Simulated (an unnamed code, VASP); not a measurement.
# Bi2Pd (Urvantsevite): VASP beside the unnamed code

Aim: how closely do two programs agree when they are given the same cell, functional and k mesh?

Main program and level: unnamed code; plane waves, with VASP 6.6.1 beside it; relaxation of cell and atoms at PBEsol.

### 1. Starting point

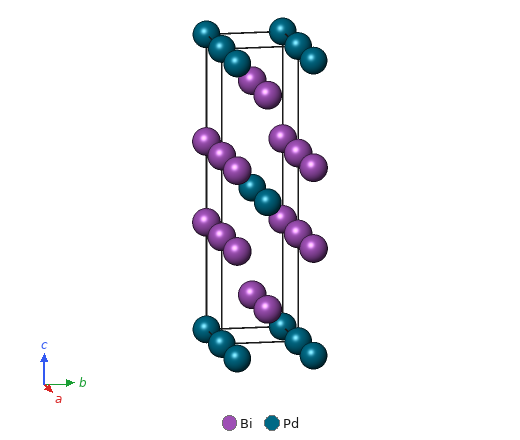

The cell as given, slightly off an axis (bismuth purple, palladium blue). 2×1×1 cells are drawn. This picture shows the conventional cell, with its axes. Some periodic images of atoms are drawn too.

As a file:

```
Bi Pd
1.0
    -1.68100    1.68100    6.49150
     1.68100   -1.68100    6.49150
     1.68100    1.68100   -6.49150
Bi Pd
2 1
Cartesian
  0.0000 0.0000 4.7128
  0.0000 0.0000 8.2702
  0.0000 0.0000 0.0000
```

### 2. VASP: relaxation of cell and atoms, PBEsol

The relaxed volume is the usual yardstick between codes: its relative difference is about their pressure difference at one cell divided by the bulk modulus.

Lines of VASP's logs that name or quote its potential files are left out.

Contents of INCAR:

```
SYSTEM = Bi2Pd
PREC = Accurate
ENCUT = 520
EDIFF = 1E-06
NELM = 100
ISMEAR = -1
SIGMA = 0.05
LREAL = .FALSE.
ALGO = Normal
GGA = PS
NBANDS = 26
LORBIT = 11
LWAVE = .FALSE.
LCHARG = .FALSE.
KPAR = 4
IBRION = 2
NSW = 60
ISIF = 3
EDIFFG = -0.01
```

Contents of POSCAR:

```
Bi2Pd
1.0
   -1.6810000000      1.6810000000      6.4915000000
    1.6810000000     -1.6810000000      6.4915000000
    1.6810000000      1.6810000000     -6.4915000000
Bi Pd
2 1
Direct
    0.3630000000      0.3630000000      0.0000000000
    0.6370000000      0.6370000000      0.0000000000
    0.0000000000      0.0000000000      0.0000000000
```

Contents of KPOINTS:

```
Automatic mesh
0
Gamma
9 9 9
0 0 0
```

The projector-augmented-wave data sets are Bi_d and Pd (PBE family, release 64).

On the command line:

```console
> mpirun -np 4 vasp_std
```

Numbers of over 12 decimals in the logs are rounded to 6 here.

Output:

```text
[banner, memory and clock lines left out]
running    4 mpi-ranks, on    1 nodes
 distrk:  each k-point on    1 cores,    4 groups
 distr:  one band on    1 cores,    1 groups

 POSCAR found type information on POSCAR BiPd
 POSCAR found :  2 types and       3 ions
|                                                                             |
|               ----> ADVICE to this user running VASP <----                  |
|                                                                             |
|     You enforced a specific xc type in the INCAR file but a different       |
|     [... a line on the potential file left out ...]
|     I HOPE YOU KNOW WHAT YOU ARE DOING!                                     |
|                                                                             |

 LDA part: xc-table for (Slater+PW92), standard interpolation
 POSCAR, INCAR and KPOINTS ok, starting setup
 FFT: planning ... GRIDC
 FFT: planning ... GRID_SOFT
 FFT: planning ... GRID
 WAVECAR not read
 entering main loop
       N       E                     dE             d eps       ncg     rms          rms(c)
DAV:   1     0.412414731666E+03    0.41241E+03   -0.20801E+04  3908   0.190E+03
DAV:   2     0.210935048053E+02   -0.39132E+03   -0.38320E+03  3950   0.487E+02
DAV:   3    -0.142478143959E+02   -0.35341E+02   -0.34793E+02  4768   0.159E+02
DAV:   4    -0.154378385903E+02   -0.11900E+01   -0.11872E+01  4716   0.301E+01
DAV:   5    -0.154899286540E+02   -0.52090E-01   -0.52086E-01  5408   0.579E+00    0.442E+00
DAV:   6    -0.153067062509E+02    0.18322E+00   -0.31901E-01  4364   0.449E+00    0.224E+00
DAV:   7    -0.152702062486E+02    0.36500E-01   -0.16020E-01  4570   0.298E+00    0.871E-01
DAV:   8    -0.152630428989E+02    0.71633E-02   -0.55307E-02  4100   0.152E+00    0.380E-01
DAV:   9    -0.152621700491E+02    0.87285E-03   -0.58369E-03  5082   0.655E-01    0.715E-02
DAV:  10    -0.152621010806E+02    0.68968E-04   -0.57485E-04  4246   0.182E-01    0.295E-02
DAV:  11    -0.152621010964E+02   -0.15719E-07   -0.77899E-05  5292   0.658E-02    0.602E-03
DAV:  12    -0.152621003477E+02    0.74865E-06   -0.51011E-06  3862   0.195E-02
   1 F= -.15262100E+02 E0= -.15255422E+02  d E =-.152621E+02
[...]
2 F= -.15262833E+02 E0= -.15256363E+02  d E =-.732882E-03
[...]
3 F= -.15267333E+02 E0= -.15260756E+02  d E =-.523272E-02
[...]
4 F= -.15267922E+02 E0= -.15261406E+02  d E =-.589379E-03
 trial-energy change:   -0.000589  1 .order   -0.000599   -0.000723   -0.000474
 step:   2.6273(harm=  2.6273)  dis= 0.00492  next Energy=   -15.268383 (dE=-0.105E-02)
 bond charge predicted
       N       E                     dE             d eps       ncg     rms          rms(c)
DAV:   1    -0.152766763763E+02   -0.87530E-02   -0.53365E-01  4338   0.528E+00    0.474E-01
DAV:   2    -0.152712187552E+02    0.54576E-02   -0.19508E-02  4608   0.143E+00    0.279E-01
DAV:   3    -0.152683540780E+02    0.28647E-02   -0.67928E-03  5560   0.908E-01    0.699E-02
DAV:   4    -0.152683516526E+02    0.24253E-05   -0.15590E-03  4244   0.349E-01    0.359E-02
DAV:   5    -0.152683371556E+02    0.14497E-04   -0.12578E-04  4954   0.107E-01    0.145E-02
DAV:   6    -0.152683344364E+02    0.27191E-05   -0.91867E-06  4580   0.402E-02    0.465E-03
DAV:   7    -0.152683344548E+02   -0.18383E-07   -0.17954E-06  2362   0.116E-02
   5 F= -.15268334E+02 E0= -.15261947E+02  d E =-.100138E-02
 curvature:  -1.37 expect dE=-0.107E-04 dE for cont linesearch -0.284E-05
 trial: gam= 0.00000 g(F)=  0.546E-05 g(S)=  0.234E-05 ort =-0.415E-04 (trialstep = 0.125E+01)
 search vector abs. value=  0.780E-05
 reached required accuracy - stopping structural energy minimisation
```

OUTCAR, selected parts (step 2):

```text
ion  position               nearest neighbor table
   1  0.363  0.363  0.000-   3 2.97   3 2.97   3 2.97   3 2.97   2 3.56   2 3.78   2 3.78   2 3.78
                             2 3.78
   2  0.637  0.637  0.000-   3 2.97   3 2.97   3 2.97   3 2.97   1 3.56   1 3.78   1 3.78   1 3.78
                             1 3.78
   3  0.000  0.000  0.000-   2 2.97   2 2.97   2 2.97   1 2.97   2 2.97   1 2.97   1 2.97   1 2.97

  LATTYP: Found a body centered tetragonal cell.
 ALAT       =     3.3620000000
 C/A-ratio  =     3.8616894706

 Subroutine GETGRP returns: Found 16 space group operations
 (whereof 16 operations were pure point group operations)

The static configuration has the point symmetry D_4h.

 Found     75 irreducible k-points:

   k-points           NKPTS =     75   k-points in BZ     NKDIM =     75   number of bands    NBANDS=     26

   dimension x,y,z NGX =    54 NGY =   54 NGZ =   54
   dimension x,y,z NGXF=   108 NGYF=  108 NGZF=  108

   ENCUT  =  520.0 eV  38.22 Ry    6.18 a.u.  12.85 12.85 12.85*2*pi/ulx,y,z

   NELECT =      40.0000    total number of electrons

 k-points in reciprocal lattice and weights: Automatic mesh
   0.00000000  0.00000000  0.00000000       0.001
   0.11111111 -0.00000000  0.00000000       0.011
   0.22222222 -0.00000000  0.00000000       0.011
   0.33333333 -0.00000000  0.00000000       0.011
   0.44444444 -0.00000000  0.00000000       0.011
   0.11111111  0.11111111  0.00000000       0.011
   0.22222222  0.11111111  0.00000000       0.022
   0.33333333  0.11111111 -0.00000000       0.022
   0.44444444  0.11111111  0.00000000       0.022
[...]
-0.44444444  0.44444444  0.44444444       0.005
  -0.44444444 -0.44444444  0.44444444       0.003

 average (electrostatic) potential at core
       1-101.7722       2-101.7722       3 -71.5738

 E-fermi :   9.1985

 k-point     1 :       0.0000    0.0000    0.0000
  band No.  band energies     occupation
    ...
     14       5.2002      2.00000
     15       5.9261      2.00000
     16       5.9261      2.00000
     17       6.3686      2.00000
     18       6.5358      2.00000
     19      11.0261      0.00000
     20      11.5681      0.00000
     21      11.5681      0.00000
     22      12.3291      0.00000
     23      12.3291      0.00000
    ...

 k-point     2 :       0.1111   -0.0000    0.0000
  band No.  band energies     occupation
    ...
     14       5.2291      2.00000
     15       5.8453      2.00000
     16       5.9721      2.00000
     17       6.3728      2.00000
     18       6.4301      2.00000
     19       9.7310      0.00005
     20      10.2596      0.00000
     21      11.7613      0.00000
     22      11.9441      0.00000
     23      12.5072      0.00000
    ...

 k-point     3 :       0.2222   -0.0000    0.0000
  band No.  band energies     occupation
    ...
     16       6.0864      2.00000
     17       6.1888      2.00000
     18       6.3379      2.00000
     19       7.6386      2.00000
     20       8.4381      2.00000
     21      11.9555      0.00000
     22      12.2463      0.00000
     23      13.0215      0.00000
     24      15.3914      0.00000
     25      16.0106      0.00000
    ...

  Total        0.0040162      0.0040162      0.0106486      0.0000000      0.0000000     -0.0000000
  in kB        0.0888562      0.0888562      0.2355948      0.0000000      0.0000000     -0.0000000
  external PRESSURE =       0.1377690 kB  Pullay stress =       0.0000000 kB

  energy-cutoff  :      520.00
  volume of cell :       72.42
      direct lattice vectors                 reciprocal lattice vectors
    -1.680801854  1.680801854  6.408295207     0.000000000  0.297477064  0.078023871
     1.680801854 -1.680801854  6.408295207     0.297477064  0.000000000  0.078023871
     1.680801854  1.680801854 -6.408295207     0.297477064  0.297477064  0.000000000

 POSITION                                       TOTAL-FORCE (eV/Angst)
 -----------------------------------------------------------------------------------
      0.00000      0.00000      4.66092         0.000000      0.000000     -0.007524
      0.00000      0.00000      8.15567        -0.000000     -0.000000      0.007524
      0.00000      0.00000      0.00000         0.000000      0.000000      0.000000
 -----------------------------------------------------------------------------------
    total drift:                                0.000000      0.000000     -0.000000

  FREE ENERGIE OF THE ION-ELECTRON SYSTEM (eV)
  ---------------------------------------------------
  free  energy   TOTEN  =       -15.2683344548 eV

  energy  without entropy=      -15.2555603365  energy(sigma->0) =      -15.26194740

 reached required accuracy - stopping structural energy minimisation

 total charge
# of ion       s       p       d       tot
------------------------------------------
    1        1.542   1.295   9.938  12.776
    2        1.542   1.295   9.938  12.776
    3        0.408   0.396   8.615   9.418
--------------------------------------------------
tot          3.492   2.986  28.491  34.969

[... 3 further parts left out ...]
```

### 3. The unnamed code: relaxation of cell and atoms, PBEsol

The unnamed code runs on its default PAW (the set named soft_2) files.

The same cell, functional, mesh and smearing now go to the unnamed code, which takes its cutoff from its data sets.

Contents of input.yaml:

```yaml
crystal:
  lattice:
    - [-1.681, 1.681, 6.4915]
    - [1.681, -1.681, 6.4915]
    - [1.681, 1.681, -6.4915]
  atoms:
    - { symbol: Bi, position: [0.363, 0.363, 0.0] }
    - { symbol: Bi, position: [0.637, 0.637, 0.0] }
    - { symbol: Pd, position: [0.0, 0.0, 0.0] }
hamiltonian:
  xc: pbesol
  pseudopotentials: { kind: paw }
kpoints:
  mp_grid: { grid: [9, 9, 9] }
scf:
  occupations: { method: fermi_dirac, width: 0.05 }
relax:
  f_tol: 0.01
  max_steps: 60
  cell: { stress_tol: 0.05 }
output:
  forces: true
  stress: true
```

On the command line:

```console
> dft run input.yaml --threads 4 --pin off --max-ram 9216MiB --backend cpu --events-out ev --progress --plain --runs-dir out
```

Output:

```text
basis.fft_grid_basis auto: the FFT boxes are laid along the combinations [[1, 0, 1], [0, 1, 1], [0, 0, 1]] of the cell's own vectors, 3.362, 3.362 and 6.913 Å long. The dense box has 24×24×48 points. Along the cell's own vectors, as sized, it would have 48×48×48, 4.00 times as many. Of the 16 symmetry operations that the crystal satisfies within crystal.symmetry.tolerance (time reversal apart; of a slab, those that k [...]
Engine: dft, aarch64-unknown-linux-gnu
Pseudopotentials: kind: paw
Pseudopotential: Bi, paw, valence charge 15, recommended cutoff 420 eV (normal), Bi.paw
Pseudopotential: Pd, paw, valence charge 18, recommended cutoff 420 eV (normal), Pd.paw
Functional definition: PBEsol
  exchange = pbesol_x
  correlation = pbesol_c
Crystal: 3 atoms, lattice volume = 73.374 Å³
Basis set: ecut = 420 eV, 1425 PW (Γ), FFT grids on a1+a3, a2+a3, a3, exchange–correlation on 48×48×96 points (8 copies of the dense FFT grid, shifted against one another)
Bands: 29, of which v1, the nominal top of the filled ones, is band 24 counted from 1 (23 counted from 0)
Symmetry: 16 space group operations
Space group: I4/mmm (ITA 139), of the structure as read, at distance tolerance 4.2e-5 Å
k-points: 75 of 729
Non-local potential: Bi, projectors of the file, l = 0: 2, l = 1: 2, l = 2: 2, l = 3: 2
Non-local potential: Pd, projectors of the file, l = 0: 2, l = 1: 2, l = 2: 2, l = 3: 1
PAW form: soft (Blöchl's): semilocal exchange-correlation on the pseudo side does not see the compensation charge
PAW frozen core: Bi, regenerated for the run's functional, and the local potential with it (the file was generated under x = pbe(κ = 0.804, μ = 0.219515), c = pbe(β = 0.066725))
PAW frozen core: Pd, regenerated for the run's functional, and the local potential with it (the file was generated under x = pbe(κ = 0.804, μ = 0.219515), c = pbe(β = 0.066725))
PAW one-centre angular grid: Bi, 590 points (default); XC on 64 Gauss nodes
PAW one-centre angular grid: Pd, 590 points (default); XC on 64 Gauss nodes
Initial density: superposition of atomic densities (neutral atoms: chi_scale 0, normalization atom), corrected by the library's trained network
Initial wavefunctions: pseudopotential atomic-orbital guess
Functional: x = pbesol(κ = 0.804, μ = 0.123457), c = pbesol(β = 0.046)
SCF iter   1: F=—  HF=-31391.357725 eV  |F-HF|=—  |Δ(HF+E_count)|=         —  Δρ=7.96e-3  dr2=6.87e-2  ethr=1.77e-3  ⟨swp⟩=6.8  Hψ=9020  notcnv=0
preconditioner: auto → Kerker (q_TF=auto, 2.542 Å⁻¹)  [metal: Δε(μ)=0.058 eV  Ē_g=17.211 eV  σ=0.050 eV  W_gap=0.26  n_scr=20 (ndim 8)  ℏωp=27.4 eV  f_vac=0.000  D(μ)=1.63/eV (n_scr^D=12)]
SCF iter   2: F=—  HF=-31391.350584 eV  |F-HF|=—  |Δ(HF+E_count)|=   7.14e-3  Δρ=2.93e-3  dr2=1.16e-2  ethr=1.43e-4  ⟨swp⟩=2.0  Hψ=2987  notcnv=0  defer=7
SCF iter   3: F=—  HF=-31391.349176 eV  |F-HF|=—  |Δ(HF+E_count)|=   1.41e-3  Δρ=7.09e-4  dr2=9.95e-4  ethr=2.42e-5  ⟨swp⟩=1.9  Hψ=2327  notcnv=0  defer=7
SCF iter   4: F=—  HF=-31391.349032 eV  |F-HF|=—  |Δ(HF+E_count)|=   1.44e-4  Δρ=1.45e-4  dr2=5.40e-5  ethr=2.07e-6  ⟨swp⟩=2.0  Hψ=2526  notcnv=0  defer=7
SCF iter   5: F=—  HF=-31391.349013 eV  |F-HF|=—  |Δ(HF+E_count)|=   1.88e-5  Δρ=4.19e-5  dr2=4.45e-6  ethr=1.13e-7  ⟨swp⟩=2.0  Hψ=2748  notcnv=0  defer=7
SCF iter   6: F=—  HF=-31391.349012 eV  |F-HF|=—  |Δ(HF+E_count)|=   5.37e-7  Δρ=9.99e-6  dr2=1.54e-7  ethr=9.27e-9  ⟨swp⟩=2.0  Hψ=2642  notcnv=0  defer=7
SCF iter   7: F=-31391.349012 eV  HF=-31391.349012 eV  |F-HF|=5.35e-9  |Δ(HF+E_count)|=   2.00e-8  Δρ=3.23e-6  dr2=1.19e-8  ethr=2.08e-10  ⟨swp⟩=5.0  Hψ=8142  notcnv=0
SCF 1 converged in 7 iterations: F = -31391.349012 eV  dr2 = 1.19e-8
  greatest PAW one-centre occupation: 0.999 electrons in one spin orbital (limit 2), on the Pd atom at site 2 (counted from 0), in its partial waves of l = 0
relax step   1: F+E_penalty+E_count = -31391.34901236 eV  Δ(F+E_penalty+E_count) = +0.000e0 eV  max|allowed force component| = 1.549e-1 eV/Å  Δτ_max = 0.0000 Å  P = -1.272 GPa  Ω = 73.374 Å³  (7 SCF iters, dr2 threshold 1.00e-7 eV, accepted)
[...]
relax step   2: F+E_penalty+E_count = -31391.34952657 eV  Δ(F+E_penalty+E_count) = -5.142e-4 eV  max|allowed force component| = 1.745e-1 eV/Å  Δτ_max = 0.0250 Å  P = +1.437 GPa  Ω = 71.716 Å³  energy of the carried Pulay correction = +3.614e-4 eV  (6 SCF iters, dr2 threshold 3.00e-7 eV, accepted)
[...]
relax step   3: F+E_penalty+E_count = -31391.35533338 eV  Δ(F+E_penalty+E_count) = -5.807e-3 eV  max|allowed force component| = 1.580e-2 eV/Å  Δτ_max = 0.0178 Å  P = +0.023 GPa  Ω = 72.410 Å³  energy of the carried Pulay correction = +2.091e-4 eV  (6 SCF iters, dr2 threshold 3.00e-7 eV, accepted)
[...]
relax step   4: F+E_penalty+E_count = -31391.35531261 eV  Δ(F+E_penalty+E_count) = +2.077e-5 eV  max|allowed force component| = 9.300e-3 eV/Å  Δτ_max = 0.0056 Å  P = -0.081 GPa  Ω = 72.612 Å³  energy of the carried Pulay correction = +1.651e-4 eV  (6 SCF iters, dr2 threshold 1.56e-8 eV, accepted)
[...]
relax step   5: F+E_penalty+E_count = -31391.35540754 eV  Δ(F+E_penalty+E_count) = -9.492e-5 eV  max|allowed force component| = 3.925e-4 eV/Å  Δτ_max = 0.0031 Å  P = +0.001 GPa  Ω = 72.474 Å³  energy of the carried Pulay correction = +1.951e-4 eV  (6 SCF iters, dr2 threshold 1.81e-8 eV, accepted)
[...]
relax step   6: F+E_penalty+E_count = -31391.35520497 eV  Δ(F+E_penalty+E_count) = +2.026e-4 eV  max|allowed force component| = 4.609e-4 eV/Å  Δτ_max = 0.0000 Å  P = +0.003 GPa  Ω = 72.474 Å³  stress off target by 7.80e-3 GPa  SCF on the basis re-selected at this cell (its energy is not comparable with the rows above)  (6 SCF iters)
basis re-selected at this cell: Δ(F+E_penalty+E_count) = +2.026e-4 eV, ΔP = +0.002 GPa vs the last step (what re-selecting the basis moved, of the pressure what is left beyond the Pulay correction that the steps carried, after the strain that the cell walked since its last selection, with what the two solves' SCF thresholds leave and, on support functions, any second-order correction that the steps lacked; it is no m [...]
SCF converged after 6 iterations
Free energy (F): -31391.355205 eV
Harris-Foulkes:  -31391.355205 eV  (|F-HF|=1.09e-11)
Internal energy: -31391.342452 eV  (E = F + TS)
E sigma→0 (E₀):  -31391.348828 eV
Entropy (-TS):   -0.012753 eV (-4.251 meV/atom)
Fermi energy:    14.520096 eV
--- Per-component energies (eV) ---
  E_band       = -333.479967
  E_kinetic    = 1121.754625
  E_local      = -5447.060099  (includes V_loc(G=0)·N_el)
  E_nonlocal   = 1344.708825
  E_hartree    = 2027.183877
  E_xc         = -469.555472
  E_vxc        = -501.198585  (∫ρ·V_xc dr)
  E_paw        = -24705.139868  (= ΣΔE_a)
  E_vpaw       = -906.051877  (= ΣTr[D̂ρ^β])
  E_aug_tail   = -0.000737  (compensation charges beyond the density's cutoff)
  E_ewald      = -5263.715632
  E_core_change = 0.482029  (= ΣΔE_core)
  E_smearing   = -0.012753  (= −TS)
  E_closure    = 0.000000  (closes the sum)
  Σ components = -31391.355205   (vs F -31391.355205, Δ=0.00e0)
--- Forces (eV/Å), atoms counted from 1 ---
  atom   1  Bi     0.00000000     0.00000000    -0.00046092
  atom   2  Bi     0.00000000     0.00000000     0.00046092
  atom   3  Pd    -0.00000000     0.00000000     0.00000000
  max |Σ_I F_I| component: 5.42e-20 eV/Å
--- Stress (GPa, compression-positive) ---
        0.001108       0.000000      -0.000000
        0.000000       0.001108       0.000000
       -0.000000      -0.000000       0.007800
  P = ⅓ Tr σ = 0.0033 GPa (0.033 kbar)
--- Relaxed structure (5 steps of the walk, 5 accepted, 1 SCFs on fresh bases) ---
  F+E_penalty+E_count = -31391.35520497 eV   max|allowed force component| = 4.609e-4 eV/Å   (the final SCF, on the basis selected at the relaxed cell)
  cell:  # Å, volume = 72.4739 Å³
    - [-1.681017, 1.681017, 6.411765]
    - [1.681017, -1.681017, 6.411765]
    - [1.681017, 1.681017, -6.411765]
  atoms:
    - { symbol: Bi, position: [0.363748, 0.363748, 0] }
    - { symbol: Bi, position: [0.636252, 0.636252, 0] }
    - { symbol: Pd, position: [0, 0, 0] }
```

Elapsed: 11 s, on 4 threads of Arm Neoverse V1, shared host; peak memory 0.6 GiB.

### 4. Comparison

Known differences besides the PAW data sets themselves: both relaxations stop at a tolerance, which leaves soft axes loose, and VASP keeps its plane-wave basis; the data sets hold 48 valence electrons in the unnamed code (default PAW (the set named soft_2) files) and 40 in VASP; the cutoff is 420 eV in the unnamed code and 520 eV in VASP; the unnamed code makes its cores anew for this functional, VASP keeps those of its PBE data sets; VASP leaves aspherical gradient terms in its spheres out (LASPH is not set), the unnamed code keeps them; the unnamed code adds a Pulay correction to the stress that steers its cell, VASP none. Total energies have different zeros and are not compared.

The two programs side by side:

```csv
quantity,unnamed code,VASP,difference
volume (Å³),72.47,72.42,+0.08 %
"edge a after relaxation, in the typed setting (Å)",6.838,6.835,+0.05 %
```

The walks stopped with 0.00 GPa left in the unnamed code and 0.01 GPa in VASP; each walk ends within a tolerance, so the volume difference is uncertain by about these residues over the bulk modulus, most in soft cells.

### 5. Summary of results

| Property | Result |
| --- | --- |
| difference in volume (relaxation of cell and atoms, PBEsol) | 0.080 % |

The difference in volume is 0.080 % (relaxation of cell and atoms, PBEsol), within the 1.2 % picked in this series as the mark of a large difference, as far as the stopping tolerances let one tell. How closely two codes agree says nothing of how well the functional describes the real material.

[Lines on the potential files, build, host, timing and source positions are cut from VASP's logs without a mark.]

[Logs are printed without paths, hosts, clocks, repeated set-up lines and the standing remarks that a program may print on its own settings, such as how far it seeks lower states.]

[Hosts, paths, dates, database ids (printed as entryN), source tags and the programs' standing remarks are cut or masked in the printed files.]
